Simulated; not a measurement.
# B_P (0) in a 54-atom cell of BP (F-43m), part 2 of 2

Aim: the structure, spin and electronic states of B_P in BP (F-43m) with charge 0. The model is a cell of 54 host atoms with 1 P taken out and 1 B put in.

Plane-wave PAW DFT, r2SCAN and PBEsol; relaxation and single points of a defect supercell.

So far. Step 2 (Relaxing the atoms, r2SCAN): Among the atoms that came to bonding distance: B35–B10 1.74 Å (from 1.96).

**3. Levels and charges at this geometry**

Level of this step: plane-wave PAW DFT, r2SCAN; single point of a neutral defect supercell on the structure relaxed with r2SCAN.

This run also reports how far each state near the gap is spread.

q0.point/input.yaml reads:

```yaml
crystal:
  checkpoint: "../q0.relax.run"
  host: checkpoint
basis:
  ecutwfc: 500
  xc_grid: 2
hamiltonian:
  xc: r2scan
kpoints:
  mp_grid: { grid: [2, 2, 2], shift: [0.5, 0.5, 0.5] }
scf:
  occupations: { method: fixed }
  max_iter: 60
output:
  forces: true
  eigenvalues: true
  charged_corrections:
    epsilon: 9.31
    static_epsilon: 9.42
    defect_position: [0.25, 0.583333, 0.583333]
  eigenstates: { localisation: true }
  populations: true
  band_densities: [{ bands: [v1, v1] }, { bands: [c1, c1] }]
  write_density: true
  write_potential: true
  volumetric_format: npy
checkpoint:
  read: "../q0.relax.run"
  write: "../q0.point.run"
  compress: false
  write_wavefunctions: false
  write_every: 100000
```

On the command line:

```console
$ dft run input.yaml --threads 4 --pin off --max-ram 7536MiB --backend cpu --events-out ev --progress --plain --runs-dir out
```

Numbers of over 12 decimals in the logs are rounded to 6 here.

What it wrote:

```text
[...]
crystal.checkpoint: the structure is that of <dir>, a `relax` run, at its step 10: its result, under r2scan at a charge of 0 e; 54 atoms read, 0 with a starting moment; crystal.structure_sha256 for this input is
[...]
Crystal: 54 atoms, lattice volume = 630.197 Å³
Basis set: ecut = 500 eV, 16049 PW (Γ), exchange–correlation on 144×144×144 points (8 copies of the dense FFT grid, shifted against one another)
Bands: 161, of which v1, the nominal top of the filled ones, is band 107 counted from 1 (106 counted from 0)
Symmetry: 1 space group operations
[...]
k-points: 4 of 8 (time reversal used)
[...]
SCF iter   1: F=—  HF=-24144.374891 eV  |F-HF|=—  |Δ(HF+E_count)|=         —  Δρ=1.51e-6  dr2=1.05e-8  dr2_τ=9.21e-11  ethr=1.55e-11  ⟨swp⟩=3.0  Hψ=1515  notcnv=0
[...]
SCF iter   2: F=-24144.374891 eV  HF=-24144.374891 eV  |F-HF|=1.56e-9  |Δ(HF+E_count)|=   2.68e-9  Δρ=9.40e-7  dr2=4.20e-9  dr2_τ=3.82e-11  ethr=4.89e-12  ⟨swp⟩=8.0  Hψ=2886  notcnv=0
SCF 1 converged in 2 iterations: F = -24144.374891 eV  dr2 = 4.20e-9
[...]
SCF converged after 2 iterations
Free energy (F): -24144.374891 eV
[...]
Internal energy: -24144.374891 eV  (E = F + TS)
E sigma→0 (E₀):  -24144.374891 eV
Fermi energy:    9.040178 eV
[...]
--- Forces (eV/Å), atoms counted from 1 ---
  atom   1  B      0.00018679     0.00107994    -0.00059870
  atom   2  P     -0.00003916    -0.00281079     0.00122847
  [... 3 atoms left out ...]
  atom   6  P      0.00201819    -0.00502762     0.00513300
  [... 3 atoms left out ...]
  atom  10  B     -0.00273660    -0.00136838    -0.00230014
  [... 3 atoms left out ...]
  atom  14  P      0.00062259     0.00057810    -0.00096170
  [... 2 atoms left out ...]
  atom  17  B     -0.00316698     0.00332308    -0.00585699
  [... 8 atoms left out ...]
  atom  26  P      0.00199968    -0.00307187    -0.00060688
  [... 2 atoms left out ...]
  atom  29  B     -0.00041753    -0.00109421    -0.00523928
  [... 3 atoms left out ...]
  atom  33  B     -0.00507139    -0.00195454     0.00036047
  [... 1 atom left out ...]
  atom  35  B      0.00259497     0.00591863    -0.00164631
  [... 12 atoms left out ...]
  atom  48  P     -0.00175989    -0.00219270     0.00351885
  [... 3 atoms left out ...]
  atom  52  P     -0.00067358     0.00018140     0.00299214
  [... 2 atoms left out ...]
  max |Σ_I F_I| component: 1.84e-3 eV/Å
--- Band table (eV) ---
[...]
[... further k-points left out ...]
--- Löwdin populations: 54 sites ---
  site symbol       q [e]
     0      B      3.6807
     1      P      4.2392
  [... 3 atoms left out ...]
     5      P      4.2408
  [... 3 atoms left out ...]
     9      B      3.1830
  [... 3 atoms left out ...]
    13      P      4.2395
  [... 2 atoms left out ...]
    16      B      3.5399
  [... 8 atoms left out ...]
    25      P      4.2396
  [... 2 atoms left out ...]
    28      B      3.5398
  [... 3 atoms left out ...]
    32      B      3.5083
  [... 1 atom left out ...]
    34      B      3.5563
  [... 12 atoms left out ...]
    47      P      4.2408
  [... 3 atoms left out ...]
    51      P      4.2475
  [... 2 atoms left out ...]
  spilling = 0.008255 (of n_electrons = 214.000000)
--- Band densities, each state counted as filled ---
  window                                       electrons  max residual (eV)  cut levels
  bands: [v1, v1]                               2.000000             2.1e-9           0
  bands: [c1, c1]                               2.000000             1.9e-5           0
```

Elapsed: 30 s, on 4 threads of Arm Neoverse V1, shared host; peak memory 2.6 GiB.

States next to the filling edge at the first k-point, on the run's own zero (eigenstates.tsv). The participation number counts the atoms that a state is spread over, of 54; bands count from 0.

| spin | band | energy (eV) | occupation | participation | largest share on | share |
| --- | --- | --- | --- | --- | --- | --- |
| both | 101 | 7.753 | 2.00 | 43.2 | B35 | 0.04 |
| both | 102 | 7.794 | 2.00 | 42.7 | B35 | 0.04 |
| both | 103 | 8.131 | 2.00 | 29.4 | B10 | 0.10 |
| both | 104 | 8.193 | 2.00 | 29.8 | B10 | 0.10 |
| both | 105 | 8.354 | 2.00 | 34.7 | B33 | 0.08 |
| both | 106 | 9.040 | 2.00 | 34.5 | B10 | 0.08 |
| both | 107 | 9.447 | 0.00 | 16.7 | B33 | 0.17 |
| both | 108 | 10.911 | 0.00 | 52.5 | P42 | 0.02 |
| both | 109 | 10.939 | 0.00 | 52.1 | P34 | 0.02 |
| both | 110 | 10.957 | 0.00 | 51.9 | P20 | 0.02 |
| both | 111 | 11.259 | 0.00 | 49.3 | B39 | 0.03 |

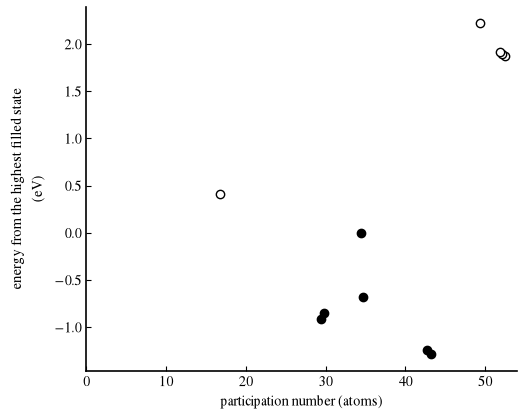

States next to the filling edge at the first k-point: energy against spread. Filled marks are occupied, open marks empty.

Valence electrons by atom (Löwdin), nearest atoms first, with the excess over far atoms of the same element, which can also hold differences between inequivalent host sites (the log counts sites from 0):

| atom | distance from the centre (Å) | electrons | excess |
| --- | --- | --- | --- |
| B10 | 0.16 | 3.183 | -0.492 |
| B35 | 1.82 | 3.556 | -0.119 |
| B17 | 1.84 | 3.540 | -0.135 |
| B29 | 1.84 | 3.540 | -0.135 |
| B33 | 1.95 | 3.508 | -0.167 |
| P14 | 3.17 | 4.240 | -0.003 |
| P48 | 3.17 | 4.241 | -0.002 |
| P26 | 3.18 | 4.240 | -0.003 |

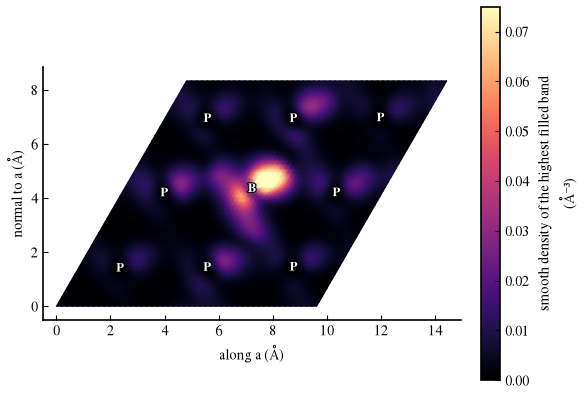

Smooth density of the highest filled band in the ac plane at fractional y = 0.583, through the centre, with atoms of P and B within 0.45 Å of it.

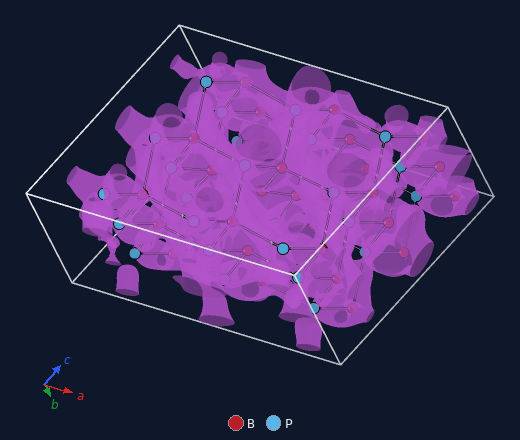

Surface of smooth density of the highest filled band = 0.004 Å⁻³, which holds about 70 % of the integral of its size.

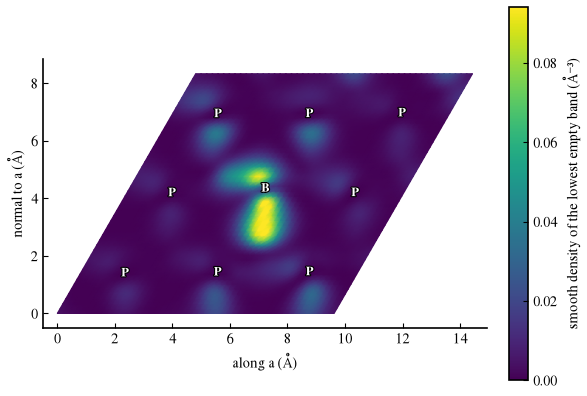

Smooth density of the lowest empty band in the ac plane at fractional y = 0.583, through the centre, with atoms of P and B within 0.45 Å of it.

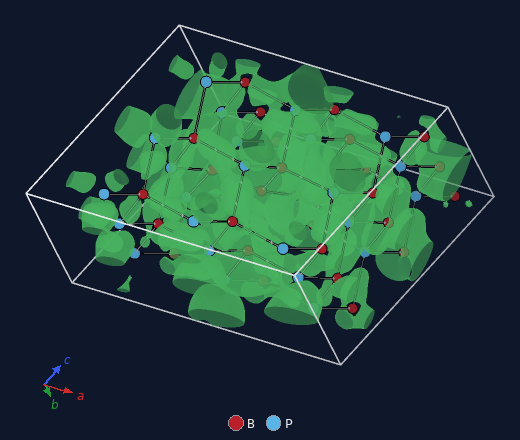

Surface of smooth density of the lowest empty band = 0.0045 Å⁻³, which holds about 70 % of the integral of its size.

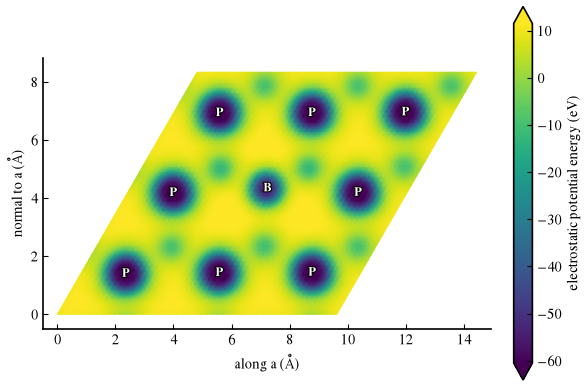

Electrostatic potential energy in the ac plane at fractional y = 0.583, through the centre, with atoms of P and B within 0.45 Å of it. With pseudopotentials it is smooth inside the atoms' cores, unlike the true potential.

**4. Single point, PBEsol**

PBEsol on the same structure is run to see how far the result rests on the functional, though not on the errors that semilocal functionals share.

q0.pbesol/input.yaml reads:

```yaml
crystal:
  checkpoint: "../q0.relax.run"
  host: checkpoint
basis:
  ecutwfc: 420
  xc_grid: 2
hamiltonian:
  xc: pbesol
kpoints:
  mp_grid: { grid: [2, 2, 2], shift: [0.5, 0.5, 0.5] }
scf:
  occupations: { method: fermi_dirac, width: 0.01 }
  max_iter: 60
output:
  forces: true
  eigenvalues: true
  charged_corrections:
    epsilon: 9.31
    static_epsilon: 9.42
    defect_position: [0.25, 0.583333, 0.583333]
checkpoint:
  write: "../q0.pbesol.run"
  compress: false
  write_wavefunctions: false
  write_every: 100000
```

What it wrote:

```text
[...]
Crystal: 54 atoms, lattice volume = 630.197 Å³
Basis set: ecut = 420 eV, 12339 PW (Γ), exchange–correlation on 144×144×144 points (8 copies of the dense FFT grid, shifted against one another)
Bands: 161, of which v1, the nominal top of the filled ones, is band 107 counted from 1 (106 counted from 0)
Symmetry: 1 space group operations
[...]
k-points: 4 of 8 (time reversal used)
[...]
SCF iter   1: F=—  HF=-23536.346299 eV  |F-HF|=—  |Δ(HF+E_count)|=         —  Δρ=7.40e-3  dr2=7.59e-1  ethr=1.77e-3  ⟨swp⟩=7.2  Hψ=3280  notcnv=0  defer=62
[...]
SCF iter   3: F=—  HF=-23536.174251 eV  |F-HF|=—  |Δ(HF+E_count)|=   2.07e-2  Δρ=1.29e-3  dr2=1.42e-2  ethr=3.60e-5  ⟨swp⟩=3.8  Hψ=836  notcnv=0  defer=37
[...]
--- Forces (eV/Å), atoms counted from 1 ---
  atom   1  B      0.00697456     0.00741211     0.00165481
  atom   2  P     -0.00712436    -0.01324055     0.01173571
  [... 3 atoms left out ...]
  atom   6  P     -0.03751197    -0.04577278     0.07161438
  [... 3 atoms left out ...]
  atom  10  B     -0.12594268    -0.12856540    -0.02270682
  [... 3 atoms left out ...]
  atom  14  P     -0.03204608    -0.04442253     0.08479266
  [... 2 atoms left out ...]
  atom  17  B     -0.01070091     0.05935052     0.07922608
  [... 8 atoms left out ...]
  atom  26  P     -0.04295984    -0.03685111     0.08527442
  [... 2 atoms left out ...]
  atom  29  B      0.05206553    -0.00744849     0.07965786
  [... 3 atoms left out ...]
  atom  33  B      0.13836215     0.14314820    -0.20481241
  [... 1 atom left out ...]
  atom  35  B      0.01375549     0.01792494     0.00173553
  [... 12 atoms left out ...]
  atom  48  P     -0.04196959    -0.04285227     0.06990977
  [... 3 atoms left out ...]
  atom  52  P     -0.00908746    -0.00681863    -0.07845558
  [... 2 atoms left out ...]
  max |Σ_I F_I| component: 4.02e-5 eV/Å
--- Band table (eV) ---
[...]
[... further k-points left out ...]
[key lines of the parts left out:]
SCF converged after 7 iterations
Free energy (F): -23536.171825 eV
Fermi energy:    8.911027 eV
```

Elapsed: 23 s, on 4 threads; peak memory 2.1 GiB.

Reading the cycles: dr2 is the Hartree energy of the density residual (eV), the measure of convergence; HF is the Harris–Foulkes estimate of the energy, which meets the free energy F at convergence.

Under PBEsol at a 2×2×2 shifted mesh the largest force component on this structure is 0.20 eV/Å, so it isn't at rest in these settings.

From the caveats of place-levels on the r2SCAN run of this state at a 2×2×2 shifted mesh, each cut to its opening words:

- charge 0: filled levels lie above empty ones at the fixed electron count

**5. What came out**

* charge: 0
* total moment: none, the run has no spin polarisation
* energy gained in the first finished relaxation of this state as set up: 1.94 eV, from the randomly displaced start
* largest displacement from the ideal sites (r2SCAN): 0.16 Å
* neighbours of B10 (r2SCAN): B 1.74, B 1.82, B 1.82, B 2.10, P 3.04, P 3.06, P 3.06 Å
* move of B10 off its site: 0.16 Å
* states at the filling edge: highest filled above lowest empty

At charge 0 the cell relaxes by 1.94 eV from its start (a figure that depends in part on that start) in its first finished relaxation; after the last one (r2SCAN) atoms stand up to 0.16 Å from the ideal sites. place-levels (r2SCAN) holds charge 0 at 0 μB (lowest) and 2 μB (0.16 eV over the lowest), and puts (+2/0) at -0.10 eV (with band filling) and (0/−1) at 0.21 eV above the valence top, with a gap of 1.41 eV. The energy fell by 1.943 eV from the randomly displaced start; against the sites as typed, B10 ends farthest off, by 0.16 Å, once the mean shift is taken out. Under r2SCAN at a 2×2×2 shifted mesh, the highest filled level lies above the lowest empty one, over k-points or spin channels, which fixed occupations don't describe. Limits: r2SCAN makes the gap too small and tends to spread out bound carriers.

[Logs are printed without paths, hosts, clocks, repeated set-up lines and the standing remarks that a program may print on its own settings, such as how far it seeks lower states.]

[Hosts, paths, dates, database ids (printed as entryN), source tags and the programs' standing remarks are cut or masked in the printed files.]

[A defect's name tells the site on which it was built; relaxed atoms can leave that site.]

[For some hosts the program warned that the k-mesh of the response run may be too coarse for force constants and the static dielectric constant; such warnings are not shown here.]
